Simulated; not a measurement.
**Run report: ThPd$_{2}$B$_{2}$C, geometry relaxation (part 1 of 2)**

- system: ThPd$_{2}$B$_{2}$C (6 atoms in the cell)
- method: DFT PBE, scalar-relativistic, plane waves, PAW, no spin polarisation

The structure derives from a Materials Project entry. It belongs to a series of runs on one base structure; here: volume 13.854 Å³/atom. Figures and captions count atoms from 1; the log counts them from 0 in places.

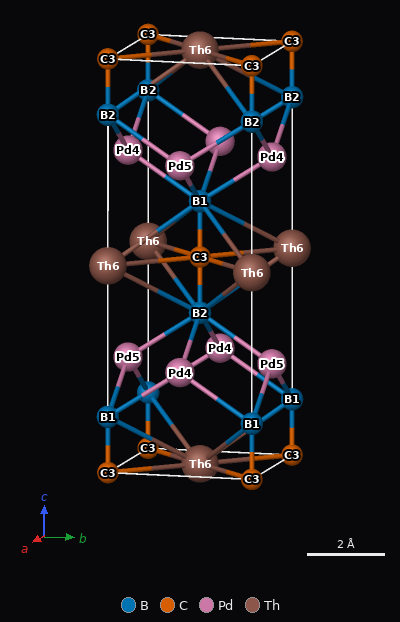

**Figure 1.** The starting structure (ball-and-stick view of the cell 2 times as large as that of the calculation, set on its symmetry axes, seen slightly off an axis; atoms are numbered from 1 in the order of the input).

Input:
```yaml
crystal:
  lattice:
    - [-1.9483213562, 1.9483213562, 5.4743518521]
    - [1.9483213562, -1.9483213562, 5.4743518521]
    - [1.9483213562, 1.9483213562, -5.4743518521]
  atoms:
    - { symbol: B, position: [0.1348213924, 0.1348213924, 0.0] }
    - { symbol: B, position: [0.8651786076, 0.8651786076, 0.0] }
    - { symbol: C, position: [0.0, 0.0, 0.0] }
    - { symbol: Pd, position: [0.75, 0.25, 0.5] }
    - { symbol: Pd, position: [0.25, 0.75, 0.5] }
    - { symbol: Th, position: [0.5, 0.5, 0.0] }
basis:
  ecutwfc: 420
  ecutrho_ratio: 4
kpoints:
  mp_grid: { grid: [6, 6, 6] }
hamiltonian:
  xc: pbe
scf:
  occupations: { method: gaussian, width: 0.05 }
output:
  forces: true
  stress: true
  eigenvalues: true
relax:
  f_tol: 0.04
  max_steps: 40
  cell: { stress_tol: 0.4, fix: [volume] }
```

Run on 8 threads of Arm Neoverse V2, 24 GiB of memory available, shared host.

Command:
```bash
dft run input.yaml --threads 8 --pin off --max-ram 12288MiB --backend cpu --events-out ev --progress --plain --runs-dir out
```

Log:
```
basis.fft_grid_basis auto: the FFT boxes are laid along the combinations [[1, 0, 1], [0, 1, 1], [0, 0, 1]] of the cell's own vectors, 3.897, 3.897 and 6.129 Å long. The dense box has 27×27×45 points. Along the cell's own vectors, as sized, it would have 45×45×45, 2.78 times as many. Of the 16 symmetry operations that the crystal satisfies within crystal.symmetry.tolerance (time reversal apart; of a slab, those that keep its plane) the dense box along the cell's own vectors carries 16, and the one as laid loses 12 of those. basis.fft_grid_basis: typed keeps the cell's own vectors: state it where this run's energies or levels are differenced outside the engine with another run's, or held beside a run that keeps those vectors.
Engine: dft, aarch64-unknown-linux-gnu
Pseudopotentials: kind: paw
Pseudopotential: B, paw, valence charge 3, recommended cutoff 420 eV (normal), B.paw
Pseudopotential: C, paw, valence charge 4, recommended cutoff 420 eV (normal), C.paw
Pseudopotential: Pd, paw, valence charge 18, recommended cutoff 420 eV (normal), Pd.paw
Pseudopotential: Th, paw, valence charge 12, recommended cutoff 420 eV (normal), Th.paw
Functional definition: PBE
  parameter kappa = 0.804
  parameter beta = 0.06672455060314922
  exchange = pbe_x(kappa = kappa, mu = beta*pi^2/3)
  correlation = pbe_c(beta = beta)
Crystal: 6 atoms, lattice volume = 83.122 Å³
Basis set: ecut = 420 eV, 1647 PW (Γ), FFT grids on a1+a3, a2+a3, a3, exchange–correlation on 54×54×90 points (8 copies of the dense FFT grid, shifted against one another)
Bands: 35, of which v1, the nominal top of the filled ones, is band 29 counted from 1 (28 counted from 0)
Symmetry: 16 space group operations
Space group: I4/mmm (ITA 139), of the structure as read, at distance tolerance 4.4e-5 Å
k-points: 30 of 216
Non-local potential: B, projectors of the file, l = 0: 2, l = 1: 2, l = 2: 1
Non-local potential: C, projectors of the file, l = 0: 2, l = 1: 2, l = 2: 1
Non-local potential: Pd, projectors of the file, l = 0: 2, l = 1: 2, l = 2: 2, l = 3: 1
Non-local potential: Th, projectors of the file, l = 0: 3, l = 1: 2, l = 2: 2, l = 3: 3
PAW form: soft (Blöchl's): semilocal exchange-correlation on the pseudo side does not see the compensation charge
PAW one-centre angular grid: B, 110 points (default); XC on 64 Gauss nodes
PAW one-centre angular grid: C, 110 points (default); XC on 64 Gauss nodes
PAW one-centre angular grid: Pd, 590 points (default); XC on 64 Gauss nodes
PAW one-centre angular grid: Th, 590 points (default); XC on 64 Gauss nodes
Initial density: superposition of atomic densities (neutral atoms: chi_scale 0, normalization atom), corrected by the library's trained network
Initial wavefunctions: pseudopotential atomic-orbital guess
Functional: x = pbe(κ = 0.804, μ = 0.2195149727645171), c = pbe(β = 0.06672455060314922)
SCF iter   1: F=—  HF=-27745.094229 eV  |F-HF|=—  |Δ(HF+E_count)|=         —  Δρ=3.93e-3  dr2=9.36e-3  ethr=1.77e-3  ⟨swp⟩=5.3  Hψ=3906  notcnv=0
preconditioner: auto → Kerker (q_TF=auto, 2.569 Å⁻¹)  [metal: Δε(μ)=0.009 eV  Ē_g=8.027 eV  σ=0.050 eV  W_gap=0.10  n_scr=32 (ndim 8)  ℏωp=25.8 eV  f_vac=0.000  D(μ)=3.76/eV (n_scr^D=32)]
SCF iter   2: F=—  HF=-27745.094986 eV  |F-HF|=—  |Δ(HF+E_count)|=   7.57e-4  Δρ=2.24e-3  dr2=4.37e-3  ethr=1.61e-5  ⟨swp⟩=2.1  Hψ=1787  notcnv=0  defer=1
SCF iter   3: F=—  HF=-27745.095243 eV  |F-HF|=—  |Δ(HF+E_count)|=   2.57e-4  Δρ=1.19e-3  dr2=9.04e-4  ethr=7.53e-6  ⟨swp⟩=2.1  Hψ=1171  notcnv=0  defer=1
SCF iter   4: F=—  HF=-27745.095243 eV  |F-HF|=—  |Δ(HF+E_count)|=   2.03e-7  Δρ=1.98e-4  dr2=6.84e-5  ethr=1.56e-6  ⟨swp⟩=2.0  Hψ=1470  notcnv=0  defer=1
SCF iter   5: F=—  HF=-27745.095237 eV  |F-HF|=—  |Δ(HF+E_count)|=   5.61e-6  Δρ=6.73e-5  dr2=6.86e-6  ethr=1.18e-7  ⟨swp⟩=2.0  Hψ=1513  notcnv=0  defer=1
SCF iter   6: F=—  HF=-27745.095237 eV  |F-HF|=—  |Δ(HF+E_count)|=   4.30e-7  Δρ=2.20e-5  dr2=6.62e-7  ethr=1.18e-8  ⟨swp⟩=2.0  Hψ=1453  notcnv=0  defer=1
SCF iter   7: F=-27745.095237 eV  HF=-27745.095237 eV  |F-HF|=1.63e-8  |Δ(HF+E_count)|=   6.86e-8  Δρ=4.75e-6  dr2=2.99e-8  ethr=1.72e-10  ⟨swp⟩=9.4  Hψ=4623  notcnv=0
SCF 1 converged in 7 iterations: F = -27745.095237 eV  dr2 = 2.99e-8
  greatest PAW one-centre occupation: 0.999 electrons in one spin orbital (limit 2), on the Pd atom at site 4 (counted from 0), in its partial waves of l = 0
relax step   1: F+E_penalty+E_count = -27745.09523676 eV  Δ(F+E_penalty+E_count) = +0.000e0 eV  max|allowed force component| = 4.168e-1 eV/Å  Δτ_max = 0.0000 Å  P = -6.251 GPa  Ω = 83.122 Å³  fix = [volume]  reactions: volume -6.251 GPa  (7 SCF iters, dr2 threshold 1.00e-7 eV, accepted)
Initial density: handed on by an earlier stage of this run
Initial wavefunctions: those handed on with the density
iter 1 solved again at ethr=2.96e-6 eV; its pass at ethr=3.10e-3 eV (dr2=1.72e-3 eV) is discarded
SCF iter   1: F=—  HF=-27745.100154 eV  |F-HF|=—  |Δ(HF+E_count)|=         —  Δρ=1.38e-3  dr2=1.68e-3  ethr=2.96e-6  ⟨swp⟩=1.6  Hψ=4273  notcnv=0
preconditioner: auto → Kerker (q_TF=auto, 2.569 Å⁻¹)  [metal: Δε(μ)=0.030 eV  Ē_g=8.030 eV  σ=0.050 eV  W_gap=0.32  n_scr=32 (ndim 8)  ℏωp=25.8 eV  f_vac=0.000  D(μ)=4.34/eV (n_scr^D=32)]
SCF iter   2: F=—  HF=-27745.099822 eV  |F-HF|=—  |Δ(HF+E_count)|=   3.32e-4  Δρ=6.63e-4  dr2=3.60e-4  ethr=2.89e-6  ⟨swp⟩=2.0  Hψ=1515  notcnv=0
SCF iter   3: F=—  HF=-27745.099724 eV  |F-HF|=—  |Δ(HF+E_count)|=   9.87e-5  Δρ=1.04e-4  dr2=8.99e-6  ethr=6.20e-7  ⟨swp⟩=2.0  Hψ=1549  notcnv=0
SCF iter   4: F=—  HF=-27745.099721 eV  |F-HF|=—  |Δ(HF+E_count)|=   2.36e-6  Δρ=2.21e-5  dr2=9.63e-7  ethr=1.55e-8  ⟨swp⟩=2.0  Hψ=1564  notcnv=0
iter 5 did not close the SCF: its close was put off for the readings that it lacked (scf_convergence_deferred on its scf_iter line)
SCF iter   5: F=-27745.099721 eV  HF=-27745.099721 eV  |F-HF|=3.43e-8  |Δ(HF+E_count)|=   1.14e-7  Δρ=7.78e-6  dr2=5.64e-8  ethr=1.66e-9  ⟨swp⟩=2.3  Hψ=1422  notcnv=0
SCF iter   6: F=-27745.099721 eV  HF=-27745.099721 eV  |F-HF|=2.80e-9  |Δ(HF+E_count)|=   1.28e-8  Δρ=1.76e-6  dr2=4.22e-9  ethr=9.72e-11  ⟨swp⟩=2.5  Hψ=3489  notcnv=0
SCF 2 converged in 6 iterations: F = -27745.099721 eV  dr2 = 4.22e-9
relax step   2: F+E_penalty+E_count = -27745.09972127 eV  Δ(F+E_penalty+E_count) = -4.485e-3 eV  max|allowed force component| = 2.065e-1 eV/Å  Δτ_max = 0.0072 Å  P = -6.482 GPa  Ω = 83.122 Å³  energy of the carried Pulay correction = +2.445e-17 eV  fix = [volume]  reactions: volume -6.482 GPa  (6 SCF iters, dr2 threshold 6.00e-7 eV, accepted)
Basis set: ecut = 420 eV, 1663 PW (Γ), FFT grids on a1+a3, a2+a3, a3, exchange–correlation on 54×54×90 points (8 copies of the dense FFT grid, shifted against one another)
iter 1 solved again at ethr=2.54e-6 eV; its pass at ethr=3.10e-3 eV (dr2=1.48e-3 eV) is discarded
SCF iter   1: F=—  HF=-27745.101687 eV  |F-HF|=—  |Δ(HF+E_count)|=         —  Δρ=1.34e-3  dr2=1.52e-3  ethr=2.54e-6  ⟨swp⟩=1.8  Hψ=4477  notcnv=0
preconditioner: auto → Kerker (q_TF=auto, 2.569 Å⁻¹)  [metal: Δε(μ)=0.020 eV  Ē_g=8.034 eV  σ=0.050 eV  W_gap=0.22  n_scr=32 (ndim 8)  ℏωp=25.8 eV  f_vac=0.000  D(μ)=4.77/eV (n_scr^D=32)]
SCF iter   2: F=—  HF=-27745.101387 eV  |F-HF|=—  |Δ(HF+E_count)|=   3.00e-4  Δρ=6.50e-4  dr2=3.26e-4  ethr=2.54e-6  ⟨swp⟩=2.0  Hψ=1519  notcnv=0
SCF iter   3: F=—  HF=-27745.101291 eV  |F-HF|=—  |Δ(HF+E_count)|=   9.70e-5  Δρ=1.04e-4  dr2=8.25e-6  ethr=5.62e-7  ⟨swp⟩=2.0  Hψ=1554  notcnv=0
SCF iter   4: F=—  HF=-27745.101288 eV  |F-HF|=—  |Δ(HF+E_count)|=   2.28e-6  Δρ=2.81e-5  dr2=1.27e-6  ethr=1.42e-8  ⟨swp⟩=2.1  Hψ=1557  notcnv=0
iter 5 did not close the SCF: its close was put off for the readings that it lacked (scf_convergence_deferred on its scf_iter line)
SCF iter   5: F=-27745.101288 eV  HF=-27745.101288 eV  |F-HF|=3.37e-8  |Δ(HF+E_count)|=   1.40e-7  Δρ=7.89e-6  dr2=6.35e-8  ethr=2.18e-9  ⟨swp⟩=2.3  Hψ=1425  notcnv=0
SCF iter   6: F=-27745.101288 eV  HF=-27745.101288 eV  |F-HF|=1.64e-9  |Δ(HF+E_count)|=   1.03e-8  Δρ=1.50e-6  dr2=2.94e-9  ethr=1.10e-10  ⟨swp⟩=2.7  Hψ=3476  notcnv=0
SCF 3 converged in 6 iterations: F = -27745.101288 eV  dr2 = 2.94e-9
relax step   3: F+E_penalty+E_count = -27745.10128809 eV  Δ(F+E_penalty+E_count) = -1.567e-3 eV  max|allowed force component| = 1.504e-2 eV/Å  Δτ_max = 0.0062 Å  P = -6.701 GPa  Ω = 83.122 Å³  energy of the carried Pulay correction = +2.494e-15 eV  fix = [volume]  reactions: volume -6.701 GPa  (6 SCF iters, dr2 threshold 6.00e-7 eV, accepted)
Initial wavefunctions: pseudopotential atomic-orbital guess (no wavefunctions were taken with the density)
iter 1 solved again at ethr=3.82e-8 eV; its pass at ethr=3.10e-3 eV (dr2=2.21e-5 eV) is discarded
SCF iter   1: F=—  HF=-27745.101241 eV  |F-HF|=—  |Δ(HF+E_count)|=         —  Δρ=4.85e-5  dr2=4.50e-8  ethr=3.82e-8  ⟨swp⟩=4.0  Hψ=7355  notcnv=0
preconditioner: auto → Kerker (q_TF=auto, 2.569 Å⁻¹)  [metal: Δε(μ)=0.025 eV  Ē_g=8.040 eV  σ=0.050 eV  W_gap=0.28  n_scr=32 (ndim 8)  ℏωp=25.8 eV  f_vac=0.000  D(μ)=4.71/eV (n_scr^D=32)]
SCF iter   2: F=—  HF=-27745.101249 eV  |F-HF|=—  |Δ(HF+E_count)|=   7.93e-6  Δρ=2.46e-5  dr2=1.15e-8  ethr=7.76e-11  ⟨swp⟩=2.4  Hψ=1924  notcnv=0
iter 3 did not close the SCF: its close was put off for the readings that it lacked (scf_convergence_deferred on its scf_iter line)
SCF iter   3: F=-27745.101251 eV  HF=-27745.101251 eV  |F-HF|=7.42e-10  |Δ(HF+E_count)|=   1.90e-6  Δρ=1.19e-6  dr2=9.86e-10  ethr=1.98e-11  ⟨swp⟩=1.1  Hψ=1070  notcnv=0
iter 4 did not close the SCF: its close was put off for the readings that it lacked (scf_convergence_deferred on its scf_iter line)
SCF iter   4: F=-27745.101251 eV  HF=-27745.101251 eV  |F-HF|=7.28e-12  |Δ(HF+E_count)|=   1.45e-9  Δρ=2.90e-7  dr2=9.71e-11  ethr=1.70e-12  ⟨swp⟩=2.2  Hψ=1454  notcnv=0
iter 5 did not close the SCF: its close was put off for the readings that it lacked (scf_convergence_deferred on its scf_iter line)
SCF iter   5: F=-27745.101251 eV  HF=-27745.101251 eV  |F-HF|=3.64e-12  |Δ(HF+E_count)|=  4.37e-11  Δρ=8.90e-8  dr2=5.94e-12  ethr=1.00e-12  ⟨swp⟩=1.0  Hψ=1050  notcnv=0
iter 6 did not close the SCF: its close was put off for the readings that it lacked (scf_convergence_deferred on its scf_iter line)
SCF iter   6: F=-27745.101251 eV  HF=-27745.101251 eV  |F-HF|=7.28e-12  |Δ(HF+E_count)|=  7.28e-12  Δρ=4.32e-8  dr2=1.01e-12  ethr=1.00e-12  ⟨swp⟩=1.0  Hψ=1050  notcnv=0
SCF iter   7: F=-27745.101251 eV  HF=-27745.101251 eV  |F-HF|=0.00e0  |Δ(HF+E_count)|=  7.28e-12  Δρ=1.71e-8  dr2=1.83e-13  ethr=1.00e-12  ⟨swp⟩=2.3  Hψ=2618  notcnv=0
SCF 4 converged in 7 iterations: F = -27745.101251 eV  dr2 = 1.83e-13
relax step   4: F+E_penalty+E_count = -27745.10125059 eV  Δ(F+E_penalty+E_count) = +3.750e-5 eV  max|allowed force component| = 1.510e-2 eV/Å  Δτ_max = 0.0000 Å  P = -6.700 GPa  Ω = 83.122 Å³  fix = [volume]  reactions: volume -6.700 GPa  stress off target by 8.08e-3 GPa on what of the cell is left free  SCF on the basis re-selected at this cell (its energy is not comparable with the rows above)  (7 SCF iters)
```

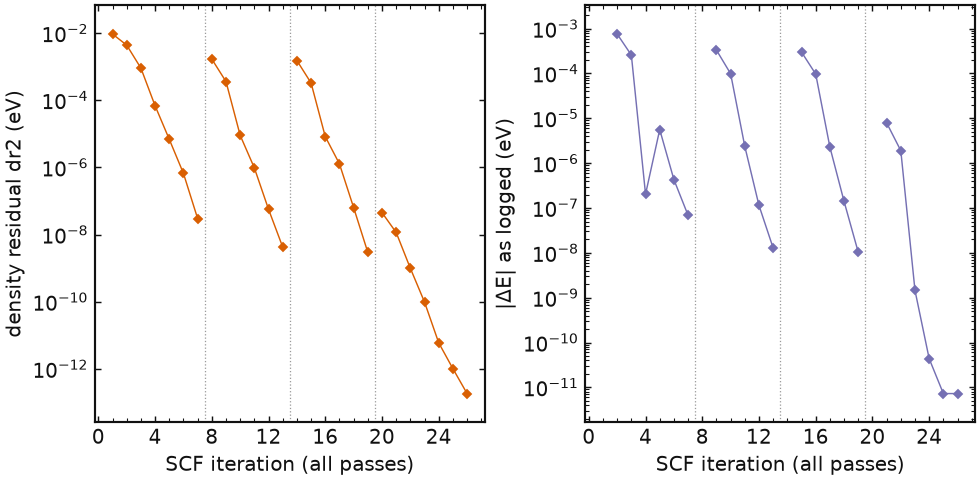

**Figure 2.** Convergence of the self-consistent field: density residual dr2 and size of the energy change against the SCF iteration. The dotted lines part the SCF passes of the relaxation: geometry steps, rejected trials and re-solves on a re-selected basis. The passes take 7, 6, 6 and 7 iterations.

Time and hardware: the PBE fixed-volume relaxation behind this (6 atoms in its input) took 3.7 s on 8 threads of Arm Neoverse V2. The machine was shared, so the time is rough. The program was a development build.
